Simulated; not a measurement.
# Molecular dynamics of C₃H₉P (part 1 of 2)

The run: molecular dynamics of C₃H₉P, SMILES CP(C)C. Method and program: RKS revPBE/6-31G*.

The geometry comes from this level: PBE0-D4/def2-TZVP. Figures and captions count atoms from 1; the log counts them from 0 in places.

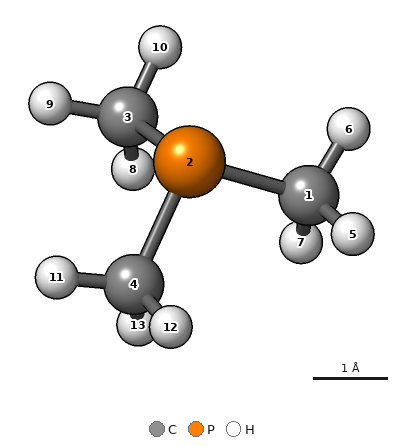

The starting structure (ball-and-stick view, seen at a tilt; atoms are numbered from 1 in the order of the input). Bond lengths as drawn: C–H 1.09 Å and C–P 1.84 Å.

### Key numbers

| quantity | value |
| --- | --- |
| outcome | finished |
| mean temperature over the second half | 377 K |
| trajectory | 50 steps, 25 fs |
| ensemble | nve |
| temperature in the input | 700 K |
| time step | 0.5 fs |
| potential energy (last step) | −12542.9953 eV |
| SCF solution under orbital rotations (last step) | stable |
| largest force (length of the vector) (last step) | 3.779 eV/Å |
| dipole moment (last step) | 1.44 D |
| hardware | 4 threads of Arm Neoverse V1, 23 GiB of memory available, shared host |
| wall time | 44 s (CPU time 2.7 min) |
| peak memory | 0.13 GiB |

### Remarks

So short a trajectory is not equilibrated.

### Input file
```yaml
crystal:
  periodic: [false, false, false]
  atoms:
    - {symbol: C, position_ang: [-0.508017, 1.424414, -0.580288]}
    - {symbol: P, position_ang: [0.643800, -0.007311, -0.657706]}
    - {symbol: C, position_ang: [1.189832, -0.046877, 1.098088]}
    - {symbol: C, position_ang: [-0.581146, -1.378680, -0.620638]}
    - {symbol: H, position_ang: [-1.047750, 1.510229, -1.525888]}
    - {symbol: H, position_ang: [0.063035, 2.344839, -0.440398]}
    - {symbol: H, position_ang: [-1.233065, 1.330447, 0.234016]}
    - {symbol: H, position_ang: [0.346668, -0.031638, 1.795553]}
    - {symbol: H, position_ang: [1.779599, -0.948658, 1.276459]}
    - {symbol: H, position_ang: [1.831356, 0.813573, 1.300334]}
    - {symbol: H, position_ang: [-0.058752, -2.332003, -0.515215]}
    - {symbol: H, position_ang: [-1.128953, -1.404102, -1.565154]}
    - {symbol: H, position_ang: [-1.296609, -1.274233, 0.200837]}
basis:
  gaussian: {orbitals: "6-31G*"}
hamiltonian: {xc: {name: revPBE}}
md: {timestep: 0.5 fs, n_steps: 50, ensemble: nve, temperature: 700, initial_velocities: maxwell_boltzmann, seed: 540}
```

Run as:
```bash
dft run in.yaml --threads 4 --pin off --events-out ev --progress --plain --max-ram 10444MiB
```

### The program's output
```
Functional definition: revPBE
  name "revPBE"
  cite "Zhang & Yang, Phys. Rev. Lett. 80, 890 (1998) doi:10.1103/PhysRevLett.80.890"
  cite "Perdew, Burke & Ernzerhof, Phys. Rev. Lett. 77, 3865 (1996) doi:10.1103/PhysRevLett.77.3865"
  parameter kappa = 1.245
  parameter beta = 0.06672455060314922
  exchange = pbe_x(kappa = kappa, mu = beta*pi^2/3)
  correlation = pbe_c(beta = beta)
1115 factors; their error is unknown
mean field evaluation 1: about -12531.5579 eV, gradient 7.1e1 eV
mean field evaluation 2: about -12516.9085 eV, gradient 9.9e1 eV
mean field evaluation 4: about -12543.6008 eV, gradient 2.4e0 eV
mean field evaluation 8: about -12543.6253 eV, gradient 1.7e-2 eV
mean field evaluation 16: about -12543.5589 eV, gradient 5.3e-5 eV
mean field -12543.55893730 eV, -460.9672886162 hartree, gradient 5.3e-5 eV, S^2 0.000000; 0 other end points of the search recorded, 0 dependent functions left out
the calculation of the forces begins
reference -12543.55896688 eV, -460.9672897032 hartree; 21, 21 occupied and 61, 61 virtual orbitals, 1115 factors
md step     0: t =     0.00 fs  T =   700.0 K  F+E_penalty+E_count = -12543.55893730 eV  E_kin = 0.995302 eV  conserved = -12542.56363531 eV  (26 SCF iters)
these checks for a lower state are left out or cut short: starts, cluster_reference, orbital_swaps, neighbouring_geometries, increment
1115 factors; their error is unknown
mean field -12543.53665447 eV, -460.9664697372 hartree, gradient 1.0e-5 eV, S^2 0.000000; 0 other end points of the search recorded, 0 dependent functions left out
the calculation of the forces begins
reference -12543.53668404 eV, -460.9664708238 hartree; 21, 21 occupied and 61, 61 virtual orbitals, 1115 factors
md step     1: t =     0.50 fs  T =   684.6 K  F+E_penalty+E_count = -12543.53665447 eV  E_kin = 0.973385 eV  conserved = -12542.56326965 eV  (29 SCF iters)
[... from here on the SCF iterations and repeated set-up lines of each step are left out, up to the last step ...]
md step     2: t =     1.00 fs  T =   645.4 K  F+E_penalty+E_count = -12543.47984879 eV  E_kin = 0.917718 eV  conserved = -12542.56213126 eV  (29 SCF iters)
md step     3: t =     1.50 fs  T =   594.8 K  F+E_penalty+E_count = -12543.40640965 eV  E_kin = 0.845725 eV  conserved = -12542.56068486 eV  (29 SCF iters)
md step     4: t =     2.00 fs  T =   547.8 K  F+E_penalty+E_count = -12543.33857348 eV  E_kin = 0.778918 eV  conserved = -12542.55965530 eV  (29 SCF iters)
md step     5: t =     2.50 fs  T =   515.3 K  F+E_penalty+E_count = -12543.29219674 eV  E_kin = 0.732665 eV  conserved = -12542.55953177 eV  (29 SCF iters)
md step     6: t =     3.00 fs  T =   498.9 K  F+E_penalty+E_count = -12543.26958074 eV  E_kin = 0.709392 eV  conserved = -12542.56018826 eV  (29 SCF iters)
md step     7: t =     3.50 fs  T =   492.4 K  F+E_penalty+E_count = -12543.26112748 eV  E_kin = 0.700075 eV  conserved = -12542.56105291 eV  (29 SCF iters)
md step     8: t =     4.00 fs  T =   486.6 K  F+E_penalty+E_count = -12543.25354336 eV  E_kin = 0.691931 eV  conserved = -12542.56161280 eV  (29 SCF iters)
md step     9: t =     4.50 fs  T =   475.3 K  F+E_penalty+E_count = -12543.23756337 eV  E_kin = 0.675855 eV  conserved = -12542.56170824 eV  (29 SCF iters)
md step    10: t =     5.00 fs  T =   456.7 K  F+E_penalty+E_count = -12543.21075995 eV  E_kin = 0.649295 eV  conserved = -12542.56146505 eV  (29 SCF iters)
md step    11: t =     5.50 fs  T =   432.5 K  F+E_penalty+E_count = -12543.17605551 eV  E_kin = 0.614966 eV  conserved = -12542.56108940 eV  (29 SCF iters)
md step    12: t =     6.00 fs  T =   406.6 K  F+E_penalty+E_count = -12543.13879718 eV  E_kin = 0.578072 eV  conserved = -12542.56072485 eV  (29 SCF iters)
md step    13: t =     6.50 fs  T =   382.7 K  F+E_penalty+E_count = -12543.10456024 eV  E_kin = 0.544144 eV  conserved = -12542.56041671 eV  (29 SCF iters)
md step    14: t =     7.00 fs  T =   364.4 K  F+E_penalty+E_count = -12543.07832801 eV  E_kin = 0.518183 eV  conserved = -12542.56014537 eV  (29 SCF iters)
md step    15: t =     7.50 fs  T =   355.0 K  F+E_penalty+E_count = -12543.06460740 eV  E_kin = 0.504715 eV  conserved = -12542.55989220 eV  (29 SCF iters)
md step    16: t =     8.00 fs  T =   357.2 K  F+E_penalty+E_count = -12543.06753680 eV  E_kin = 0.507837 eV  conserved = -12542.55970002 eV  (30 SCF iters)
md step    17: t =     8.50 fs  T =   373.0 K  F+E_penalty+E_count = -12543.09010922 eV  E_kin = 0.530416 eV  conserved = -12542.55969293 eV  (30 SCF iters)
md step    18: t =     9.00 fs  T =   402.5 K  F+E_penalty+E_count = -12543.13226819 eV  E_kin = 0.572244 eV  conserved = -12542.56002461 eV  (29 SCF iters)
md step    19: t =     9.50 fs  T =   441.6 K  F+E_penalty+E_count = -12543.18868750 eV  E_kin = 0.627921 eV  conserved = -12542.56076693 eV  (29 SCF iters)
md step    20: t =    10.00 fs  T =   482.5 K  F+E_penalty+E_count = -12543.24788738 eV  E_kin = 0.686083 eV  conserved = -12542.56180418 eV  (29 SCF iters)
md step    21: t =    10.50 fs  T =   514.4 K  F+E_penalty+E_count = -12543.29420635 eV  E_kin = 0.731395 eV  conserved = -12542.56281179 eV  (29 SCF iters)
md step    22: t =    11.00 fs  T =   527.1 K  F+E_penalty+E_count = -12543.31287803 eV  E_kin = 0.749527 eV  conserved = -12542.56335093 eV  (29 SCF iters)
md step    23: t =    11.50 fs  T =   515.9 K  F+E_penalty+E_count = -12543.29667052 eV  E_kin = 0.733599 eV  conserved = -12542.56307161 eV  (30 SCF iters)
md step    24: t =    12.00 fs  T =   484.5 K  F+E_penalty+E_count = -12543.25092745 eV  E_kin = 0.688957 eV  conserved = -12542.56197074 eV  (29 SCF iters)
md step    25: t =    12.50 fs  T =   445.0 K  F+E_penalty+E_count = -12543.19320441 eV  E_kin = 0.632662 eV  conserved = -12542.56054259 eV  (29 SCF iters)
md step    26: t =    13.00 fs  T =   412.1 K  F+E_penalty+E_count = -12543.14557687 eV  E_kin = 0.586005 eV  conserved = -12542.55957195 eV  (29 SCF iters)
md step    27: t =    13.50 fs  T =   396.2 K  F+E_penalty+E_count = -12543.12297284 eV  E_kin = 0.563405 eV  conserved = -12542.55956828 eV  (29 SCF iters)
md step    28: t =    14.00 fs  T =   397.6 K  F+E_penalty+E_count = -12543.12567456 eV  E_kin = 0.565313 eV  conserved = -12542.56036162 eV  (29 SCF iters)
md step    29: t =    14.50 fs  T =   408.1 K  F+E_penalty+E_count = -12543.14162390 eV  E_kin = 0.580297 eV  conserved = -12542.56132692 eV  (29 SCF iters)
md step    30: t =    15.00 fs  T =   417.5 K  F+E_penalty+E_count = -12543.15550431 eV  E_kin = 0.593568 eV  conserved = -12542.56193638 eV  (29 SCF iters)
md step    31: t =    15.50 fs  T =   418.3 K  F+E_penalty+E_count = -12543.15681874 eV  E_kin = 0.594772 eV  conserved = -12542.56204671 eV  (28 SCF iters)
md step    32: t =    16.00 fs  T =   408.4 K  F+E_penalty+E_count = -12543.14254531 eV  E_kin = 0.580743 eV  conserved = -12542.56180218 eV  (29 SCF iters)
md step    33: t =    16.50 fs  T =   389.6 K  F+E_penalty+E_count = -12543.11540272 eV  E_kin = 0.553990 eV  conserved = -12542.56141307 eV  (30 SCF iters)
md step    34: t =    17.00 fs  T =   365.6 K  F+E_penalty+E_count = -12543.08084202 eV  E_kin = 0.519826 eV  conserved = -12542.56101555 eV  (29 SCF iters)
md step    35: t =    17.50 fs  T =   340.6 K  F+E_penalty+E_count = -12543.04492806 eV  E_kin = 0.484283 eV  conserved = -12542.56064536 eV  (29 SCF iters)
md step    36: t =    18.00 fs  T =   318.8 K  F+E_penalty+E_count = -12543.01362467 eV  E_kin = 0.453342 eV  conserved = -12542.56028251 eV  (29 SCF iters)
md step    37: t =    18.50 fs  T =   304.5 K  F+E_penalty+E_count = -12542.99287618 eV  E_kin = 0.432950 eV  conserved = -12542.55992579 eV  (30 SCF iters)
md step    38: t =    19.00 fs  T =   301.6 K  F+E_penalty+E_count = -12542.98842410 eV  E_kin = 0.428774 eV  conserved = -12542.55965036 eV  (28 SCF iters)
md step    39: t =    19.50 fs  T =   312.9 K  F+E_penalty+E_count = -12543.00452557 eV  E_kin = 0.444915 eV  conserved = -12542.55961083 eV  (31 SCF iters)
md step    40: t =    20.00 fs  T =   338.7 K  F+E_penalty+E_count = -12543.04159779 eV  E_kin = 0.481634 eV  conserved = -12542.55996359 eV  (30 SCF iters)
md step    41: t =    20.50 fs  T =   375.0 K  F+E_penalty+E_count = -12543.09396052 eV  E_kin = 0.533212 eV  conserved = -12542.56074854 eV  (29 SCF iters)
md step    42: t =    21.00 fs  T =   413.3 K  F+E_penalty+E_count = -12543.14941392 eV  E_kin = 0.587603 eV  conserved = -12542.56181048 eV  (29 SCF iters)
md step    43: t =    21.50 fs  T =   442.4 K  F+E_penalty+E_count = -12543.19178858 eV  E_kin = 0.628976 eV  conserved = -12542.56281290 eV  (29 SCF iters)
md step    44: t =    22.00 fs  T =   452.1 K  F+E_penalty+E_count = -12543.20620520 eV  E_kin = 0.642864 eV  conserved = -12542.56334133 eV  (29 SCF iters)
md step    45: t =    22.50 fs  T =   437.7 K  F+E_penalty+E_count = -12543.18540980 eV  E_kin = 0.622342 eV  conserved = -12542.56306785 eV  (29 SCF iters)
md step    46: t =    23.00 fs  T =   402.7 K  F+E_penalty+E_count = -12543.13455476 eV  E_kin = 0.572589 eV  conserved = -12542.56196547 eV  (29 SCF iters)
md step    47: t =    23.50 fs  T =   359.2 K  F+E_penalty+E_count = -12543.07120267 eV  E_kin = 0.510729 eV  conserved = -12542.56047417 eV  (28 SCF iters)
md step    48: t =    24.00 fs  T =   322.8 K  F+E_penalty+E_count = -12543.01835444 eV  E_kin = 0.458970 eV  conserved = -12542.55938415 eV  (29 SCF iters)
md step    49: t =    24.50 fs  T =   304.8 K  F+E_penalty+E_count = -12542.99263185 eV  E_kin = 0.433319 eV  conserved = -12542.55931308 eV  (28 SCF iters)
these checks for a lower state are left out or cut short: starts, cluster_reference, orbital_swaps, neighbouring_geometries, increment
1115 factors; their error is unknown
mean field -12542.99524315 eV, -460.9465732382 hartree, gradient 1.4e-5 eV, S^2 0.000000; 0 other end points of the search recorded, 0 dependent functions left out
the calculation of the forces begins
reference -12542.99527358 eV, -460.9465743566 hartree; 21, 21 occupied and 61, 61 virtual orbitals, 1115 factors
1115 factors; their error is unknown
mean field evaluation 416: about -12543.0608 eV, gradient 8.5e-2 eV
mean field -12542.99524315 eV, -460.9465732382 hartree, gradient 1.6e-5 eV, S^2 0.000000; 1 other end points of the search recorded, 0 dependent functions left out
the calculation of the forces begins
reference -12542.99527358 eV, -460.9465743566 hartree; 21, 21 occupied and 61, 61 virtual orbitals, 1115 factors
md step    50: t =    25.00 fs  T =   306.0 K  F+E_penalty+E_count = -12542.99524315 eV  E_kin = 0.435048 eV  conserved = -12542.56019483 eV  (28 SCF iters)
```
